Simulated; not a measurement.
# interstitial O in ZnO: molecular dynamics, part 2 of 3

The plan is to see whether the interstitial stays in its void or moves on. The start is relaxed first. Runs: 150 steps of 1 fs under a Langevin thermostat at 600 K; 250 steps of 1 fs under a Langevin thermostat at 840 K. The host cell (P6_3mc) has 16 atoms; the extra atom is the last.

DFT PBE, plane waves, PAW, scalar-relativistic, collinear spin.

**6. Frames and traces**

The trajectory, every 11 steps (energies from step 0); msd is the mean square displacement from the start, the centre of mass held:

```csv
time (fs),T (K),potential energy change (meV/atom),msd Zn (Å²),msd O (Å²)
0.0,565,0.0,0.000,0.000
11.0,387,20.4,0.003,0.005
22.0,348,40.8,0.011,0.012
33.0,338,52.3,0.020,0.017
44.0,239,64.2,0.028,0.023
55.0,402,52.5,0.032,0.024
66.0,380,59.0,0.034,0.026
77.0,371,57.4,0.034,0.027
88.0,369,58.1,0.035,0.026
99.0,332,69.9,0.034,0.026
110.0,361,63.8,0.031,0.021
121.0,405,54.3,0.028,0.020
132.0,359,55.8,0.024,0.024
143.0,467,50.8,0.020,0.029
150.0,465,52.4,0.017,0.031
```

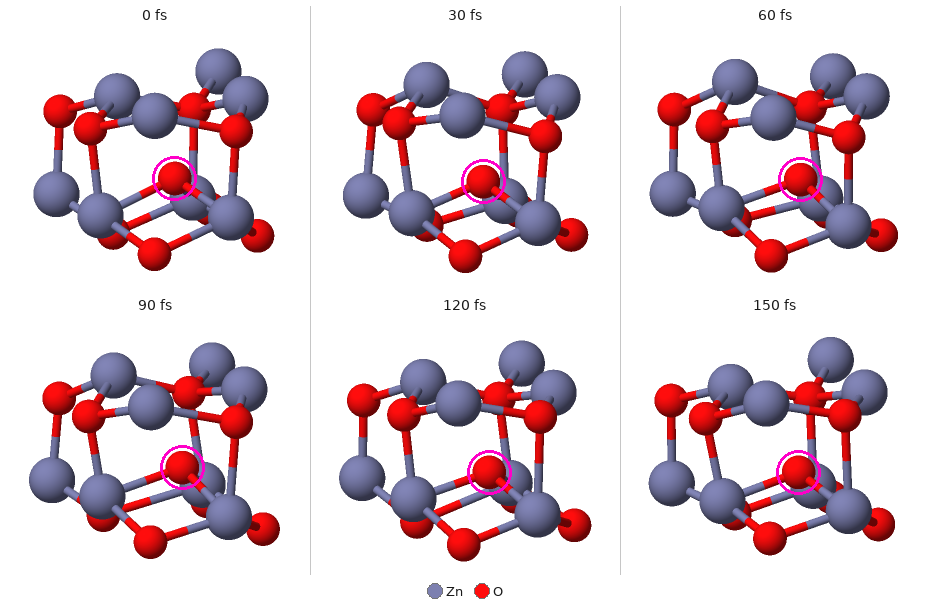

Six frames of the run, seen slightly off an axis. Each atom of the cell is drawn once, at one copy chosen for all pictures, so bonds across the cell's faces may be missing. Atoms are followed across the cell's faces. Sticks are the contacts of the first frame, kept unless stretched by 40 %.

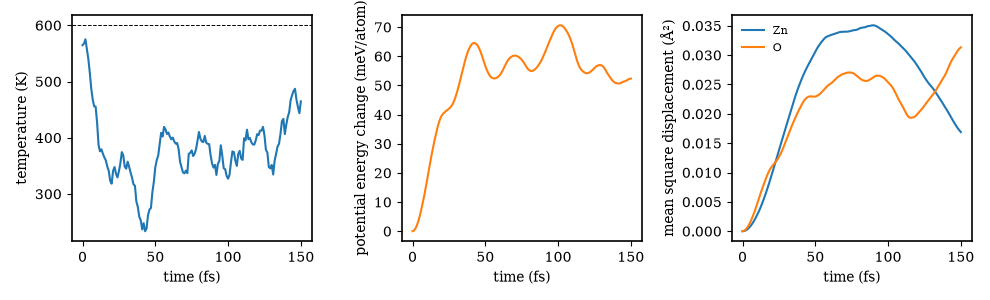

Time series of the run, each on its own scale. The dashed line is the set temperature.

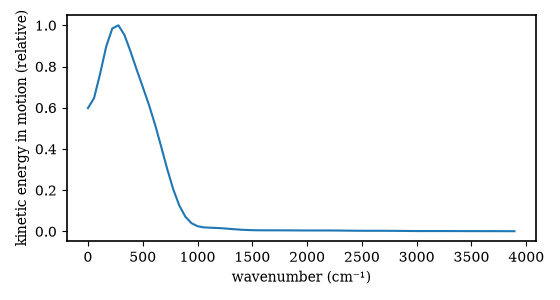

Power spectrum of the mass-weighted velocities; a run of 150 fs resolves no finer than about 440 cm⁻¹.

Maxima of the velocity power spectrum (cm⁻¹, relative height; resolution about 440 cm⁻¹): 280 (100).

**7. Frames from the trajectory**

Positions (Å) and forces (eV/Å):

```xyz
17
Lattice="-3.234 -5.602 0.000 4.851 -2.801 0.000 0.000 0.000 5.177" Properties=species:S:1:pos:R:3:forces:R:3 pbc="T T T" time_fs=25.0 T=340 dE=0.7139
Zn   -0.133   -3.672    0.024    0.198    0.825   -0.226
Zn    1.677   -4.714    2.622   -0.411    0.672   -0.022
O     0.196   -3.789    1.935   -0.181    0.157    0.378
O     1.480   -4.537    4.718    0.325    0.441   -0.541
Zn    3.169   -3.765    0.174    0.222    0.460   -2.023
Zn   -0.023   -1.874    2.574    0.696    0.001    0.872
O     3.390   -3.548    1.980   -0.735   -0.197    0.571
O     0.021   -1.757    4.709    0.706    0.026   -0.034
Zn    1.718   -0.881    0.081   -0.117   -0.663   -0.600
Zn    3.177   -1.795    2.560    0.083    0.366    1.153
O     1.612   -0.824    2.037   -0.453    0.027    0.173
O     3.353   -1.879    4.581   -1.118    0.113   -0.339
Zn    1.624   -6.394   -0.062    0.254   -0.791   -0.586
Zn   -1.660   -4.528    2.537    0.369   -0.713    0.323
O     1.516   -6.580    1.823   -0.025    0.149    0.462
O    -1.601   -4.687    4.579   -0.554   -0.754    0.318
O     3.172   -5.551    3.296    0.742   -0.118    0.121
17
Lattice="-3.234 -5.602 0.000 4.851 -2.801 0.000 0.000 0.000 5.177" Properties=species:S:1:pos:R:3:forces:R:3 pbc="T T T" time_fs=50.0 T=348 dE=0.9640
Zn   -0.110   -3.659    0.057   -0.536    0.592   -0.674
Zn    1.684   -4.690    2.711    0.577   -0.181   -0.069
O     0.202   -3.789    1.980   -0.022   -0.346   -0.367
O     1.505   -4.493    4.714    0.075   -0.332   -0.228
Zn    3.148   -3.748    0.265    0.793    0.703   -0.980
Zn    0.051   -1.935    2.584   -0.148    0.642    0.975
O     3.360   -3.579    2.200   -0.782   -0.403   -1.325
O     0.031   -1.721    4.669   -0.104   -0.209    0.721
Zn    1.697   -0.815    0.020   -0.370   -1.666    0.609
Zn    3.155   -1.769    2.592   -0.410    0.454    0.756
O     1.515   -0.811    2.054    0.648   -0.073   -0.492
O     3.172   -1.855    4.577    0.585    0.026    0.324
Zn    1.638   -6.403   -0.099   -0.729   -0.600    0.050
Zn   -1.657   -4.520    2.458   -0.011   -1.101    0.387
O     1.473   -6.588    1.859    0.258    0.747   -0.266
O    -1.735   -4.745    4.537    0.466    1.118    0.383
O     3.286   -5.647    3.319   -0.289    0.632    0.196
17
Lattice="-3.234 -5.602 0.000 4.851 -2.801 0.000 0.000 0.000 5.177" Properties=species:S:1:pos:R:3:forces:R:3 pbc="T T T" time_fs=75.0 T=377 dE=1.0002
Zn   -0.091   -3.577    0.007   -0.556   -0.637   -0.454
Zn    1.724   -4.673    2.774   -0.283   -0.211   -0.691
O     0.140   -3.894    1.894    0.239    0.343    0.234
O     1.491   -4.542    4.654    0.065    0.460    0.548
Zn    3.182   -3.675    0.242   -0.422    0.237   -1.501
Zn    0.112   -1.965    2.667   -0.168    0.932   -0.251
O     3.114   -3.570    2.076    0.983    0.884    0.446
O    -0.026   -1.692    4.824    0.423    0.304   -0.287
Zn    1.640   -0.876    0.035   -0.212    0.334    0.033
Zn    3.105   -1.723    2.655    1.291   -0.108    0.100
O     1.549   -0.850    1.981   -0.771    0.146    0.814
O     3.165   -1.782    4.646    0.260   -0.781   -0.701
Zn    1.572   -6.456   -0.113   -0.349    0.450    0.479
Zn   -1.654   -4.545    2.432   -0.523    0.018    0.601
O     1.498   -6.371    1.837   -0.322   -1.407    0.679
O    -1.777   -4.682    4.620    0.992   -0.511   -0.102
O     3.432   -5.600    3.350   -0.647   -0.454    0.051
17
Lattice="-3.234 -5.602 0.000 4.851 -2.801 0.000 0.000 0.000 5.177" Properties=species:S:1:pos:R:3:forces:R:3 pbc="T T T" time_fs=100.0 T=327 dE=1.1961
Zn   -0.150   -3.580   -0.064    0.012   -0.023    0.388
Zn    1.749   -4.666    2.760    0.142    0.171   -0.718
O     0.122   -3.961    1.888    0.383    0.499    0.154
O     1.461   -4.532    4.705    0.727   -0.134   -0.132
Zn    3.210   -3.606    0.107   -0.755   -1.110    0.554
Zn    0.158   -1.955    2.716   -1.899   -0.592    0.161
O     3.079   -3.382    2.024    0.071   -1.414   -0.329
O    -0.004   -1.673    4.814   -0.410   -0.615   -0.296
Zn    1.564   -0.910    0.075    1.696    0.066    0.733
Zn    3.195   -1.661    2.709   -0.848    0.184   -0.399
O     1.405   -0.847    2.103    1.755    0.748   -0.477
O     3.202   -1.896    4.577   -0.523    1.547    0.459
Zn    1.488   -6.441   -0.062    0.873   -0.101    0.522
Zn   -1.670   -4.542    2.433    0.057   -0.223    0.828
O     1.479   -6.528    1.960    0.562    0.569   -0.801
O    -1.587   -4.741    4.712   -1.403    0.297   -0.166
O     3.432   -5.609    3.352   -0.441    0.131   -0.480
17
Lattice="-3.234 -5.602 0.000 4.851 -2.801 0.000 0.000 0.000 5.177" Properties=species:S:1:pos:R:3:forces:R:3 pbc="T T T" time_fs=125.0 T=404 dE=0.9517
Zn   -0.163   -3.586   -0.112    0.059   -1.539    0.844
Zn    1.764   -4.689    2.712   -0.176    0.814   -0.768
O     0.239   -3.835    1.952   -0.329    0.287   -0.330
O     1.571   -4.548    4.692   -1.183    0.688   -0.291
Zn    3.208   -3.610   -0.007   -0.494    0.190    0.362
Zn    0.061   -1.923    2.751    0.086    0.772   -1.256
O     3.174   -3.489    1.899    0.520    0.508    1.049
O    -0.069   -1.757    4.723    1.377    0.937    0.319
Zn    1.570   -0.897    0.110   -0.374    0.071    0.550
Zn    3.261   -1.598    2.700   -0.662   -1.094   -0.616
O     1.546   -0.761    2.129   -0.235   -1.014   -0.021
O     3.114   -1.741    4.602    0.266   -0.292   -0.267
Zn    1.468   -6.399    0.008    0.388   -0.026   -1.176
Zn   -1.684   -4.534    2.495    0.581   -0.323    0.349
O     1.533   -6.492    1.828   -0.536   -0.107    1.503
O    -1.806   -4.684    4.809    0.570    0.211   -0.409
O     3.308   -5.630    3.244    0.143   -0.084    0.157
17
Lattice="-3.234 -5.602 0.000 4.851 -2.801 0.000 0.000 0.000 5.177" Properties=species:S:1:pos:R:3:forces:R:3 pbc="T T T" time_fs=150.0 T=465 dE=0.8901
Zn   -0.201   -3.653   -0.088   -0.669    0.851    0.703
Zn    1.753   -4.659    2.667    0.005    1.767   -0.405
O     0.299   -3.620    1.927   -0.177   -0.752   -0.426
O     1.418   -4.438    4.618    0.829   -0.482    0.127
Zn    3.146   -3.592   -0.095    0.325    0.025    0.830
Zn   -0.039   -1.851    2.686    0.921    0.536   -0.165
O     3.393   -3.483    2.067   -0.758    0.339   -1.034
O     0.027   -1.676    4.718   -0.849   -0.330   -0.049
Zn    1.568   -0.871    0.185    0.317    0.127   -0.189
Zn    3.238   -1.605    2.596   -0.342   -1.538    0.730
O     1.626   -0.818    2.130   -1.253    0.471    0.072
O     3.130   -1.690    4.562   -0.025   -0.228    0.330
Zn    1.469   -6.343   -0.007   -0.160    0.396    0.295
Zn   -1.695   -4.581    2.568    0.413   -0.236    0.230
O     1.526   -6.406    1.998   -0.038   -0.598   -1.567
O    -1.887   -4.635    4.837    1.046   -0.417   -0.286
O     3.288   -5.639    3.276    0.416    0.070    0.804
```

Reading of run 1. Against a set 600 K the second half averages 390 K with a spread of 38 K (in equilibrium 17 atoms would scatter by about 119 K, over a far longer run); 58 meV/atom has gone into potential energy, and a thermostat that acts over some 200 fs has not made it up in 150 fs. The farthest move is 0.34 Å, against a mean nearest distance of 1.9 Å at the start: no atom has changed site so far. The interstitial O17 strays up to 0.27 Å from where this run began and ends 0.22 Å from it (the host's drift taken out), so it has kept its site.

**8. Run 2**

250 steps of 1 fs under a Langevin thermostat at 840 K, starting from the last frame of an earlier run, with new velocities.

File input.yaml:

```yaml
accuracy: low
crystal:
  lattice:
    - [-3.2342, -5.601799, 0.0]
    - [4.8513, -2.800899, 0.0]
    - [0.0, 0.0, 5.1772]
  atoms:
    - { symbol: Zn, position: [0.50465207, 0.29507837, -0.01700925] }
    - { symbol: Zn, position: [0.48820414, 0.68679066, 0.51510994] }
    - { symbol: O, position: [0.4615538, 0.36931046, 0.37218122] }
    - { symbol: O, position: [0.48456027, 0.61532222, 0.89203129] }
    - { symbol: Zn, position: [0.23771017, 0.80701259, -0.01832672] }
    - { symbol: Zn, position: [0.25085879, 0.15924532, 0.51888385] }
    - { symbol: O, position: [0.20399995, 0.83551217, 0.39916517] }
    - { symbol: O, position: [0.22232148, 0.15368317, 0.91124431] }
    - { symbol: Zn, position: [-0.00455207, 0.32010596, 0.03570404] }
    - { symbol: Zn, position: [-0.03543489, 0.64377624, 0.5014913] }
    - { symbol: O, position: [-0.01619407, 0.32432341, 0.41134576] }
    - { symbol: O, position: [-0.01564847, 0.63483407, 0.88126544] }
    - { symbol: Zn, position: [0.73570908, 0.79323687, -0.00126652] }
    - { symbol: Zn, position: [0.7443684, 0.14676083, 0.49605496] }
    - { symbol: O, position: [0.73979299, 0.80764736, 0.38598881] }
    - { symbol: O, position: [0.76638246, 0.12201932, 0.93420558] }
    - { symbol: O, position: [0.50073622, 1.01166211, 0.63283855], spin: 1.0 }
magnetization:
  spin_polarized: true
basis:
  ecutwfc: 420.0
kpoints:
  mp_grid: { grid: [2, 2, 2] }
hamiltonian:
  xc: pbe
  pseudopotentials: { kind: paw, paw: { folder: soft_1 } }
scf:
  occupations: { method: fermi_dirac, width: 0.02 }
  lower_state_search: "off"
md:
  timestep: 1
  n_steps: 250
  ensemble: nvt_langevin
  temperature: 840.0
  initial_velocities: maxwell_boltzmann
  seed: 71691
  friction: 0.05
```

On the command line:

```
$ dft run input.yaml --threads 2 --pin off --max-ram 5120MiB --backend cpu --events-out ev --progress --plain --runs-dir out
```

The log of the run, shortened:

```text
Warning: md: disabling space-group detection — thermal motion breaks the input geometry's symmetry, so no spatial operation reduces the k-mesh or symmetrises the density; time reversal is kept, so that k and −k are solved as one point where they differ and the mesh holds both, and exact [...]
Warning: RAYON_NUM_THREADS=2 ignored (pool sized by the plan → 2); use --threads N
[...]
Pseudopotentials: kind: paw
Pseudopotential: Zn, paw, valence charge 12, recommended cutoff 420 eV (normal), <dir>
Pseudopotential: O, paw, valence charge 6, recommended cutoff 420 eV (normal), <dir>
Functional definition: PBE
[...]
spin=Collinear: Resta preconditioning applied to the charge; magnetization (m = ρ↑ − ρ↓) channel mixes plain (no charge-response kernel on spin).
[...]
spin-set hold released at iteration 7 (site moments contracting): the magnetisation degrees of freedom join the quasi-Newton model from the next iteration; the mixer history was flushed
[...]
md step     0: t =     0.00 fs  T =   790.6 K  F+E_penalty+E_count = -31655.41690608 eV  E_kin = 1.737254 eV  (17 SCF iters)
[...]
md step     6: t =     6.00 fs  T =   752.9 K  F+E_penalty+E_count = -31655.42094541 eV  E_kin = 1.654546 eV  (9 SCF iters)
md step     7: t =     7.00 fs  T =   761.4 K  F+E_penalty+E_count = -31655.38697026 eV  E_kin = 1.673107 eV  (9 SCF iters)
```

**9. More of the same log: dynamics from the last frame of the run before**

Output, continued, shortened:

```text
md step     8: t =     8.00 fs  T =   752.7 K  F+E_penalty+E_count = -31655.34830437 eV  E_kin = 1.653982 eV  (9 SCF iters)
[...]
md step    26: t =    26.00 fs  T =   771.9 K  F+E_penalty+E_count = -31655.15698375 eV  E_kin = 1.696290 eV  (9 SCF iters)
[...]
md step    44: t =    44.00 fs  T =   836.0 K  F+E_penalty+E_count = -31655.03926373 eV  E_kin = 1.837080 eV  (10 SCF iters)
[...]
  atom   3  O     -0.01915586    -0.00777414     0.53879543
  atom   4  O      1.60417564    -0.84432175    -0.24838261
  atom   5  Zn     0.19074649    -0.43296607    -0.82443803
  atom   6  Zn     0.02240282    -0.73642405     0.11459795
  atom   7  O     -0.42253234    -0.22416840     1.67145106
  atom   8  O     -2.07519761    -0.88832642    -0.08152840
[...]
--- MD trajectory: 250 steps, t = 0.0 → 250.0 fs ---
  final state: T = 668.0 K   F+E_penalty+E_count = -31654.67794495 eV   E_kin = 1.467846 eV
```

Wall time 36 min (2 threads of Arm Neoverse V2, shared host); peak memory 0.64 GiB.

**10. Frames and traces**

One step in 10; energies are changes from step 0; msd is the mean square displacement from the start, the centre of mass held:

```csv
time (fs),T (K),potential energy change (meV/atom),msd O (Å²),msd Zn (Å²)
0.0,791,0.0,0.000,0.000
10.0,734,8.5,0.010,0.002
20.0,749,18.4,0.025,0.005
30.0,828,10.3,0.029,0.012
40.0,703,15.5,0.025,0.022
50.0,949,22.8,0.027,0.032
60.0,585,48.3,0.032,0.039
70.0,688,50.7,0.036,0.040
80.0,656,48.4,0.040,0.040
90.0,741,25.3,0.045,0.043
100.0,1082,18.4,0.058,0.041
110.0,1028,30.5,0.069,0.047
120.0,1101,34.2,0.070,0.054
130.0,808,62.6,0.066,0.060
140.0,729,44.2,0.046,0.071
150.0,707,66.6,0.048,0.078
160.0,807,69.2,0.060,0.082
170.0,1075,49.8,0.078,0.078
180.0,595,53.1,0.085,0.076
190.0,755,62.3,0.080,0.068
200.0,1024,40.3,0.082,0.061
210.0,795,55.8,0.097,0.057
220.0,1127,61.4,0.111,0.049
230.0,874,55.0,0.115,0.038
240.0,626,51.7,0.122,0.038
250.0,668,43.5,0.112,0.041
```

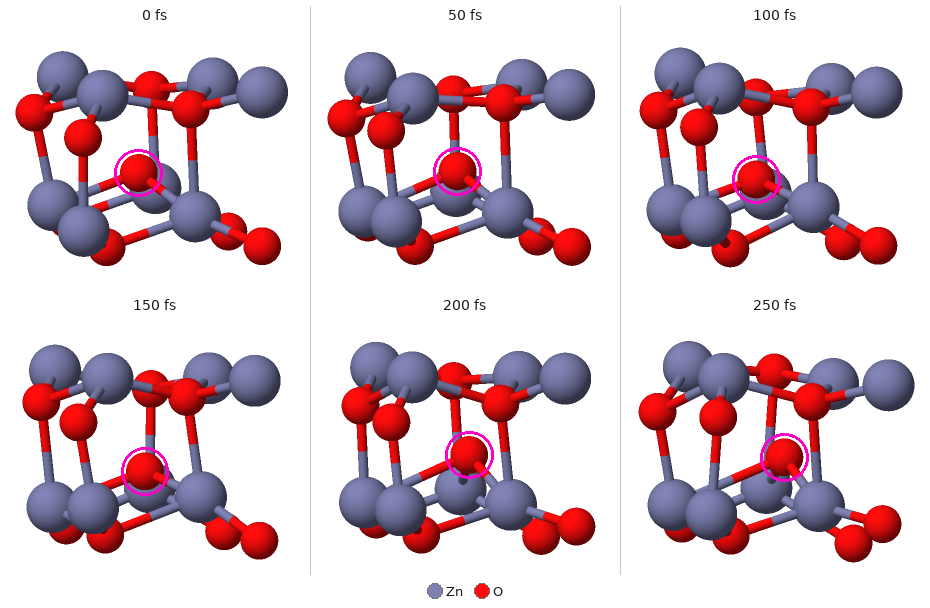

Six frames of the run, seen slightly off an axis. Each atom of the cell is drawn once, at one copy chosen for all pictures, so bonds across the cell's faces may be missing. Atoms are followed across the cell's faces. Sticks are the contacts of the first frame, kept unless stretched by 40 %.

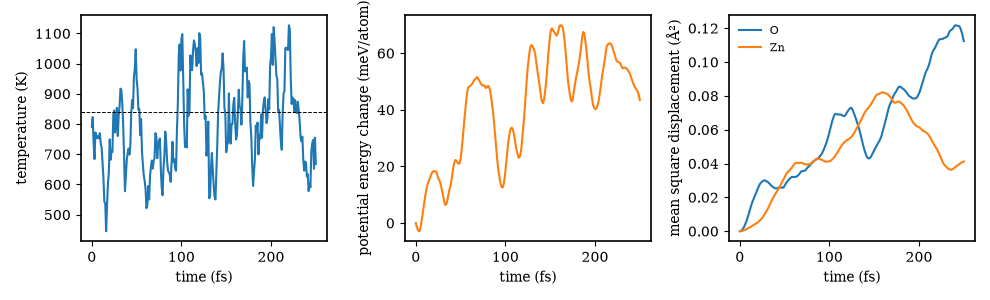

Traces against time; each panel has its own scale. The dashed line is the set temperature.

[end of part 2 of 3]
